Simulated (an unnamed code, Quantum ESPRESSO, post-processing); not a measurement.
# Band offsets of the AlAs/GaAs(110) superlattice, 5 + 5 layers, a = 5.625 Å, part 2 of 2

How do the band edges meet in the AlAs/GaAs(110) superlattice, 5 + 5 layers, a = 5.625 Å?

Quantum ESPRESSO 7.5; plane-wave DFT, LDA, GBRV ultrasoft pseudopotentials; cross-check by the unnamed code with PAW datasets.

So far. Step 3 (Ground state of bulk AlAs): The run needed 7 iterations to bring the estimated error under 1e-07 Ry. Step 11 (Self-consistent run of the superlattice): The run needed 21 iterations to bring the estimated error under 1e-07 Ry; the largest force on any atom, held or free, is 0.04 eV/Å.

## 14. Projections on atomic orbitals

projwfc.x splits the states by atom and orbital; the spilling says how much the atomic basis misses.

Contents of pdos.in:

```
&projwfc
  prefix = 'ab'
  outdir = './out'
  filpdos = 'pdos'
  Emin = 3.613
  Emax = 10.613
  DeltaE = 0.05
  ngauss = 0
  degauss = 0.006
/
```

On the command line:

```sh
OMP_NUM_THREADS=1 mpirun -n 4 projwfc.x -in pdos.in > pdos.out
```

This step gave:

```
spilling of the projection : 0.0023
```

The density of states has structure finer than the step of the table below, so its rows give means over 0.25 eV, whole bins alone (the curve runs from -3.00 to 2.30 eV). Peaks (eV: height): -2.950: 22.2, -2.300: 20.5, -1.700: 15.1.

Gaussian width 0.006 Ry; cut where the computed bands begin to run out. Density of states against energy, zero at the Fermi level; means over each step:

```csv
energy (eV),density of states (states/eV a cell)
-2.75,13.4
-2.50,13.1
-2.25,16.8
-2.00,11.2
-1.75,13.0
-1.50,10.0
-1.25,5.92
-1.00,3.98
-0.75,2.19
-0.50,0.485
-0.25,0.00954
0.00,0
0.25,0.0102
0.50,0.289
0.75,1.79
1.00,4.24
1.25,6.15
1.50,8.78
1.75,11.6
2.00,13.4
```

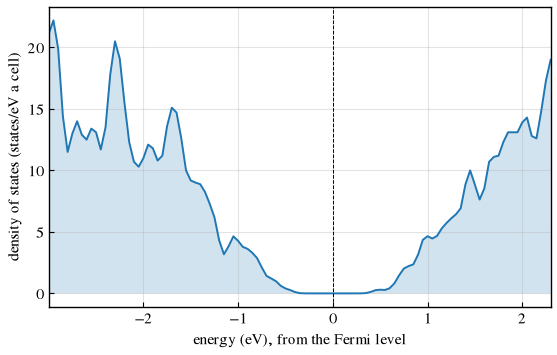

Density of states, plotted against energy.

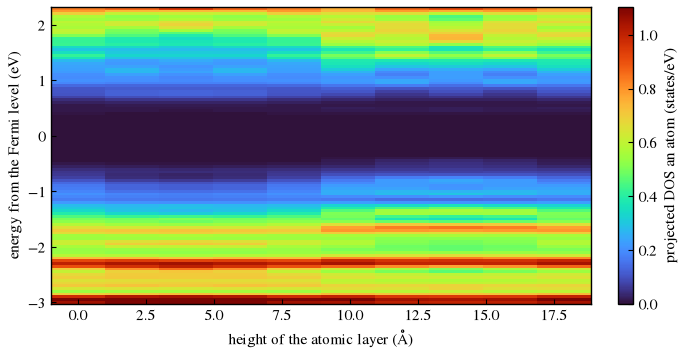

Projected DOS an atom over height of the atomic layer and energy from the Fermi level. Columns are the atomic layers from the bottom up.

Löwdin valence electrons by atom:

```csv
atom,Löwdin valence electrons (e)
Al1,2.7
As2,5.2
Al3,2.7
As4,5.3
Al5,2.7
As6,5.3
Al7,2.7
As8,5.3
Al9,2.7
As10,5.2
Ga11,18.9
As12,5.1
Ga13,19.0
As14,5.0
Ga15,19.0
As16,5.0
Ga17,19.0
As18,5.0
Ga19,18.9
As20,5.1
```

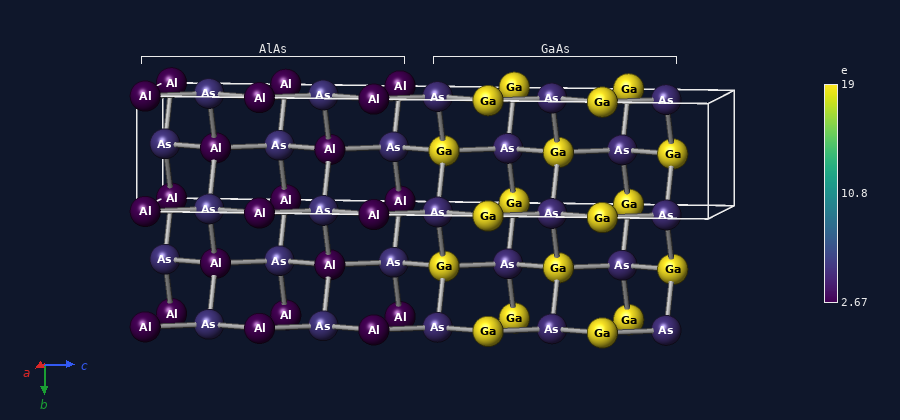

Atoms coloured by Löwdin valence electrons. 1×2×1 cells are drawn. Some periodic images of atoms are drawn too.

The atomic orbitals miss 0.2 % of the occupied states; for empty states the projections can miss much more.

## 15. The line-up

Each edge is taken over its own crystal's mean potential and then placed on the mean potential of those layers in the superlattice:

```csv
crystal,valence top − mean (eV),conduction bottom − mean (eV),mean in the superlattice (eV)
AlAs,-3.024,-1.723,8.765
GaAs,-2.484,-2.081,8.717
```

Valence offset = (-2.484 + 8.717) − (-3.024 + 8.765) = 0.491 eV; conduction offset = -0.407 eV.

## 16. The same in the unnamed code of bulk AlAs

As a check, the same structure is run in the unnamed code.

Level of this step: plane-wave DFT, LDA, unnamed-code PAW (unnamed code).

Contents of input.yaml:

```yaml
crystal:
  lattice:
    - [5.625, 0.0, 0.0]
    - [0.0, 3.9774756442, 0.0]
    - [0.0, 0.0, 3.9774756442]
  atoms:
    - { symbol: Al, position: [0.0, 0.0, 0.0] }
    - { symbol: As, position: [0.25, 0.5, 0.0] }
    - { symbol: Al, position: [0.5, 0.5, 0.5] }
    - { symbol: As, position: [0.75, 0.0, 0.5] }
kpoints:
  mp_grid: { grid: [6, 8, 8] }
hamiltonian:
  xc: lda
scf:
  occupations: { method: fermi_dirac, width: 0.02 }
  convergence: { dr2_threshold: 1.0e-08 }
output:
  eigenvalues: true
checkpoint:
  write: az.a.run
  compress: false
  write_wavefunctions: false
```

On the command line:

```sh
dft run input.yaml --threads 4 --pin off --max-ram 8192MiB --backend cpu --events-out ev --progress --plain --runs-dir out
```

The job ended after 2 s (4 threads; peak memory 0.41 GiB).

Numbers from this step:

| Item | Value |
| --- | --- |
| free energy | -10574.9823 eV |
| Fermi energy | 6.992 eV |
| gap by band count | 1.320 eV |
| symmetry operations | 16 |

## 17. Cross-check with the unnamed code of bulk GaAs

input.yaml, the sections that differ from step 16:

```yaml
crystal:
  lattice:
    - [5.625, 0.0, 0.0]
    - [0.0, 3.9774756442, 0.0]
    - [0.0, 0.0, 3.9774756442]
  atoms:
    - { symbol: Ga, position: [0.0, 0.0, 0.0] }
    - { symbol: As, position: [0.25, 0.5, 0.0] }
    - { symbol: Ga, position: [0.5, 0.5, 0.5] }
    - { symbol: As, position: [0.75, 0.0, 0.5] }
checkpoint:
  write: az.b.run
  compress: false
  write_wavefunctions: false
# kpoints, hamiltonian, scf, output: as in step 16
```

Elapsed: 3.4 s, on 4 threads; peak memory 0.46 GiB.

Read from the output:

```
free energy       : -16962.5890 eV
Fermi energy      : 8.289 eV
gap by band count : 0.3984 eV
```

## 18. Offsets by the unnamed code's align-bands

Level of this step: band offsets by dft align-bands; plane-wave DFT, LDA, unnamed-code PAW (unnamed code).

Contents of align.yaml:

```yaml
offset:
  left:
    bulk: { run: az.a.run }
    window: [1.988737822087, 5.966213466261]
    period: 3.977475644174
  right:
    bulk: { run: az.b.run }
    window: [11.93242693252, 15.9099025767]
    period: 3.977475644174
  interface: { run: relax.run, axis: 3 }
```

On the command line:

```sh
dft align-bands align.yaml -- --threads 4 --pin off
```

Wall time 0.07 s (4 threads).

The input was rejected at the start.

The program's message: “Error: offset.right.bulk (az.b.run): the run's report holds no band edges: run a crystal with a gap at scf.occupations.method: fixed (a smearing can hide a gap that it is not narrow beside), with an e …”

## 19. SCF with pw.x of bulk GaAs, with smearing = mv and degauss = 0.05

How much does a setting matter? One run is repeated with a change.

Level of this step: plane-wave DFT, LDA, GBRV ultrasoft pseudopotentials (Quantum ESPRESSO 7.5).

Contents of b.w0.in:

```
&control
  prefix = 'b.w0'
  outdir = './out'
  pseudo_dir = './pseudo'
  calculation = 'scf'
  tprnfor = .true.
/
&system
  ibrav = 0
  nat = 4
  ntyp = 2
  ecutwfc = 40
  ecutrho = 200
  occupations = 'smearing'
  smearing = 'mv'
  degauss = 0.05
/
&electrons
  conv_thr = 1e-07
  mixing_beta = 0.5
  electron_maxstep = 120
/
ATOMIC_SPECIES
  Ga  69.7230  ga_lda_v1.4.uspp.F.UPF
  As  74.9216  as_lda_v1.uspp.F.UPF
CELL_PARAMETERS angstrom
  5.62500000000000 0.00000000000000 0.00000000000000
  0.00000000000000 3.97747564417433 0.00000000000000
  0.00000000000000 0.00000000000000 3.97747564417433
ATOMIC_POSITIONS crystal
  Ga  0.000000000000 0.000000000000 0.000000000000
  As  0.250000000000 0.500000000000 0.000000000000
  Ga  0.500000000000 0.500000000000 0.500000000000
  As  0.750000000000 0.000000000000 0.500000000000
K_POINTS automatic
  6 8 8 0 0 0
```

On the command line:

```sh
OMP_NUM_THREADS=1 mpirun -n 4 pw.x -nk 4 -in b.w0.in > b.w0.out
```

The changed values were drawn from a wide range, not chosen for quality; the comparison shows what they did here together.

Beside the run it was changed from:

```csv
quantity,this run,unchanged run,difference
free energy (eV),-12376.36,-12376.40,0.048
SCF iterations,9,9,
```

The free energy moves by +12 meV an atom.

The free energy holds the smearing's entropy term, so it moves with degauss by construction.

## 20. What came out

```
valence top of GaAs less that of AlAs       : 0.49 eV
conduction bottom of GaAs less that of AlAs : -0.41 eV
gap of bulk AlAs along the path             : 1.30 eV
gap of bulk GaAs along the path             : 0.40 eV
```

**Reading.** The valence top of GaAs lies 0.49 eV above that of AlAs, and its conduction bottom 0.41 eV below (LDA, GBRV ultrasoft). At this level the alignment is straddling (type I): one gap lies inside the other. The conduction bottom lies at X in AlAs and at Γ in GaAs, so the conduction offset joins unlike valleys. The atoms are held on ideal sites, so the interface is not relaxed. The thickness of the layers was not varied. Both crystals are held cubic at a = 5.625 Å, a typed value between or near their lattice constants, which no run here tested; a real film grown on one of them would be clamped in the plane and relax along the normal. Semilocal gaps are too small and can put the valleys in the wrong order, which spoils the conduction offset more than the valence offset. Spin-orbit coupling is left out; depending on the atoms that carry the levels of interest, it can split and shift them by tens to hundreds of meV.

Calculation against experiment:

| quantity | measured | LDA, GBRV ultrasoft |
| --- | --- | --- |
| valence-band offset (valence top of GaAs over that of AlAs) (eV) | 0.53 | 0.49 (-0.04 eV) |

Measured values from arxiv:1007.2635 (2010).

How well it matches: The valence-band offset is off by -0.04 eV: good agreement. The grades are ours: good and fair within 20 and 40 % for the valence-band offset. Zero-point motion and thermal motion are not in the computed valence-band offset.

[Logs are printed without paths, hosts, clocks, repeated set-up lines and the standing remarks that a program may print on its own settings, such as how far it seeks lower states.]

[Hosts, paths, dates, database ids (printed as entryN), source tags and the programs' standing remarks are cut or masked in the printed files.]

[Maps of the electrostatic potential energy from the unnamed code leave out the sawtooth potential of an applied field or a dipole correction, so their vacuum need not be flat; planar profiles and work functions include it.]
